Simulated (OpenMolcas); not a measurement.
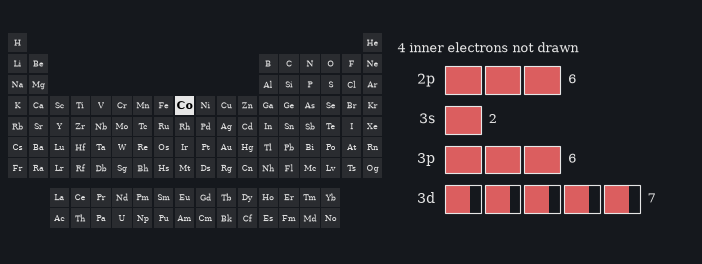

Left, the place of cobalt in the periodic table; right, the outer shells of the leading configuration of the lowest level: a box for each of the 2l + 1 orbitals, shaded by the share of the shell that is filled, with the electron count at the right.

Multiconfigurational calculation for Co²⁺ (part 1 of 2)

System: Co²⁺, among 6 point charges of −2.2 e at 1.77 Å, trigonal prism (D3h), axial distortion 0.94, whose field is part of the energies.
Method: state-averaged CASSCF, active space 7 electrons in the shell 3d, basis ANO-RCC-VDZP, DKH2 scalar Hamiltonian, spin-orbit coupling by RASSI with atomic mean-field integrals (OpenMolcas).

Log (extracts):
```
--- SEWARD ---
Basis set label: CO.ANO-RCC...5S4P2D1F.

      Electronic valence basis set:
      ------------------
      Associated Effective Charge  27.000000 au
      Associated Actual Charge     27.000000 au
      Nuclear Model: Point charge

      Shell  nPrim  nBasis  Cartesian Spherical Contaminant
         s      21       5        X
         p      15       4        X
         d      10       2                 X
         f       6       1                 X
                  Relativistic Douglas-Kroll-Hess integrals:
                    - DKH order of Hamiltonian: 2
                    - DKH order of Properties : 0
                  Atomic mean-field integrals
--- RASSCF ---
Wave function specifications:
      -----------------------------

      Number of closed shell electrons          18
      Number of electrons in active shells       7
      Max number of holes in RAS1 space          0
      Max nr of electrons in RAS3 space          0
      Number of inactive orbitals                9
      Number of active orbitals                  5
      Number of secondary orbitals              20
      Spin quantum number                      1.5
      State symmetry                             1
Orbital specifications:
      -----------------------

      Symmetry species                           1
                                                 a
      Frozen orbitals                            0
      Inactive orbitals                          9
      Active orbitals                            5
      RAS1 orbitals                              0
      RAS2 orbitals                              5
      RAS3 orbitals                              0
      Secondary orbitals                        20
      Deleted orbitals                           0
      Number of basis functions                 34
      Number of CSFs                            10
      Number of root(s) required                10
      Iter CI   SX   CI       RASSCF       Energy    max ROT     max BLB   max BLB  Level Ln srch  Step   QN
          iter iter root      energy       change     param      element    value   shift minimum  type update
 Nr of preliminary CI iterations:   1
      Total energies have been shifted. Add                -1000.00 au
        1   1    7    0  -398.85070156    0.00E+00  -1.01E-01*  13  26 1  2.47E-01*  0.00   0.00    SX    NO
        2   1    7    0  -398.86866215   -1.80E-02* -8.24E-02    8  21 1  2.16E-01*  0.00   0.00    SX    NO
        3   1    7    0  -398.86838474    2.77E-04*  7.18E-02    9  22 1 -2.00E-01*  0.00   0.00    SX    NO
        4   1    7    0  -398.87335570   -4.97E-03*  7.19E-02    8  21 1  1.92E-01*  0.00   0.00    SX    NO
        5   1    7    0  -398.87216775    1.19E-03* -2.28E-02    9  22 1 -1.89E-01*  0.00   0.50    LS   YES
        6   1    6    0  -398.89961389   -2.74E-02* -2.40E-02    9  22 1 -6.72E-02*  0.00   1.58    SX   YES
        7   1    6    0  -398.90114511   -1.53E-03*  2.01E-02    8  21 1  5.69E-02*  0.00   0.55    SX   YES
        8   1    6    0  -398.90182768   -6.83E-04* -1.74E-02    7  20 1 -4.80E-02*  0.00   0.54    SX   YES
        9   1    6    0  -398.90233353   -5.06E-04*  1.54E-02    8  21 1  4.24E-02*  0.00   0.53    SX   YES
       10   1    6    0  -398.90261059   -2.77E-04* -1.40E-02    7  20 1 -3.80E-02*  0.00   0.53    SX   YES
        ...
       74   1    6    0  -398.90377946    1.66E-08*  3.11E-03    8  21 1 -1.15E-02*  0.00   0.50    SX   YES
       75   1    6    0  -398.90387698   -9.75E-05*  8.94E-04    8  21 1  4.66E-03*  0.00   0.71    QN   YES
       76   1    3    0  -398.90389608   -1.91E-05*  6.79E-07    8  21 1  8.64E-06   0.00   1.00    QN   YES
       77   1    2    0  -398.90389608   -2.34E-11   1.19E-07    8  21 1  9.85E-07   0.00   1.14    QN   YES
      Convergence after 77 iterations
       78   1    2    0  -398.90389608   -2.05E-12   1.19E-07   12  25 1  5.90E-08   0.00   1.14    QN   YES
      Natural orbitals and occupation numbers for root  1
      sym 1:   1.000000   1.000000   2.000000   1.000000   2.000000
      Natural orbitals and occupation numbers for root  2
      sym 1:   1.000000   1.000000   2.000000   2.000000   1.000000
      Natural orbitals and occupation numbers for root  3
      sym 1:   1.894074   1.105926   1.000000   1.105926   1.894074
::    RASSCF root number  1 Total energy:  -1398.95111208
::    RASSCF root number  2 Total energy:  -1398.95111208
::    RASSCF root number  3 Total energy:  -1398.94881383
::    RASSCF root number  4 Total energy:  -1398.93640389
::    RASSCF root number  5 Total energy:  -1398.93640389
::    RASSCF root number  6 Total energy:  -1398.92239810
::    RASSCF root number  7 Total energy:  -1398.92239810
::    RASSCF root number  8 Total energy:  -1398.84058912
::    RASSCF root number  9 Total energy:  -1398.81486486
::    RASSCF root number 10 Total energy:  -1398.81486486
--- RASSCF ---
Wave function specifications:
      -----------------------------

      Number of closed shell electrons          18
      Number of electrons in active shells       7
      Max number of holes in RAS1 space          0
      Max nr of electrons in RAS3 space          0
      Number of inactive orbitals                9
      Number of active orbitals                  5
      Number of secondary orbitals              20
      Spin quantum number                      0.5
      State symmetry                             1
Orbital specifications:
      -----------------------

      Symmetry species                           1
                                                 a
      Frozen orbitals                            0
      Inactive orbitals                          9
      Active orbitals                            5
      RAS1 orbitals                              0
      RAS2 orbitals                              5
      RAS3 orbitals                              0
      Secondary orbitals                        20
      Deleted orbitals                           0
      Number of basis functions                 34
      Number of CSFs                            40
      Number of root(s) required                40
      Iter CI   SX   CI       RASSCF       Energy    max ROT     max BLB   max BLB  Level Ln srch  Step   QN
          iter iter root      energy       change     param      element    value   shift minimum  type update
 Nr of preliminary CI iterations:   1
      Total energies have been shifted. Add                -1000.00 au
        1   1    4    0  -398.78343865    0.00E+00   6.99E-03   14  27 1 -1.41E-02*  0.00   0.00    SX    NO
        2   1    6    0  -398.78355585   -1.17E-04*  6.22E-03    7  21 1 -1.92E-02*  0.00   0.00    SX    NO
        3   1    6    0  -398.78353983    1.60E-05*  6.63E-03    7  21 1  1.70E-02*  0.00   0.00    SX    NO
        4   1    6    0  -398.78351419    2.56E-05*  6.90E-03    7  21 1 -1.83E-02*  0.00   0.00    SX    NO
        5   1    6    0  -398.78349119    2.30E-05*  4.92E-03    7  21 1  1.89E-02*  0.00   0.49    SX   YES
        6   1    6    0  -398.78375840   -2.67E-04*  1.39E-03    7  21 1 -7.56E-03*  0.00   0.71    QN   YES
        7   1    4    0  -398.78380946   -5.11E-05*  1.68E-05    9  22 1 -7.00E-05   0.00   1.01    QN   YES
        8   1    3    0  -398.78380947   -6.28E-09  -1.79E-07    8  20 1  2.13E-06   0.00   1.00    QN   YES
      Convergence after  8 iterations
        9   1    3    0  -398.78380947   -2.96E-12  -1.79E-07    7  21 1  3.36E-07   0.00   1.00    QN   YES
      Natural orbitals and occupation numbers for root  1
      sym 1:   1.898402   1.047832   1.983205   0.179203   1.891358
      Natural orbitals and occupation numbers for root  2
      sym 1:   1.898402   0.179203   1.983205   1.047832   1.891358
      Natural orbitals and occupation numbers for root  3
      sym 1:   1.914886   1.024320   1.121589   1.024320   1.914886
::    RASSCF root number  1 Total energy:  -1398.88606715
::    RASSCF root number  2 Total energy:  -1398.88606714
::    RASSCF root number  3 Total energy:  -1398.87160355
::    RASSCF root number  4 Total energy:  -1398.87026268
::    RASSCF root number  5 Total energy:  -1398.86172702
::    RASSCF root number  6 Total energy:  -1398.86172702
::    RASSCF root number  7 Total energy:  -1398.85482379
::    RASSCF root number  8 Total energy:  -1398.85482379
::    RASSCF root number  9 Total energy:  -1398.85400097
::    RASSCF root number 10 Total energy:  -1398.85400097
::    RASSCF root number 11 Total energy:  -1398.85170845
::    RASSCF root number 12 Total energy:  -1398.85170845
::    RASSCF root number 13 Total energy:  -1398.84507021
::    RASSCF root number 14 Total energy:  -1398.84507021
::    RASSCF root number 15 Total energy:  -1398.83429978
::    RASSCF root number 16 Total energy:  -1398.83429978
::    RASSCF root number 17 Total energy:  -1398.82072228
::    RASSCF root number 18 Total energy:  -1398.81604008
::    RASSCF root number 19 Total energy:  -1398.81604008
::    RASSCF root number 20 Total energy:  -1398.81509135
::    RASSCF root number 21 Total energy:  -1398.81509135
::    RASSCF root number 22 Total energy:  -1398.79385121
::    RASSCF root number 23 Total energy:  -1398.79385120
::    RASSCF root number 24 Total energy:  -1398.78728195
::    RASSCF root number 25 Total energy:  -1398.77535109
::    RASSCF root number 26 Total energy:  -1398.77535109
::    RASSCF root number 27 Total energy:  -1398.77012107
::    RASSCF root number 28 Total energy:  -1398.77012107
::    RASSCF root number 29 Total energy:  -1398.73768866
::    RASSCF root number 30 Total energy:  -1398.73768866
```

(Continued in part 2.) Outcome of the run: converged.

Timing: the OpenMolcas run behind this took 15 s of wall time on one thread of Arm Neoverse V1. Command: `OMP_NUM_THREADS=1 MOLCAS_MEM=1689 MOLCAS_PROJECT=a pymolcas a.inp > a.log`. The host was shared with other jobs.
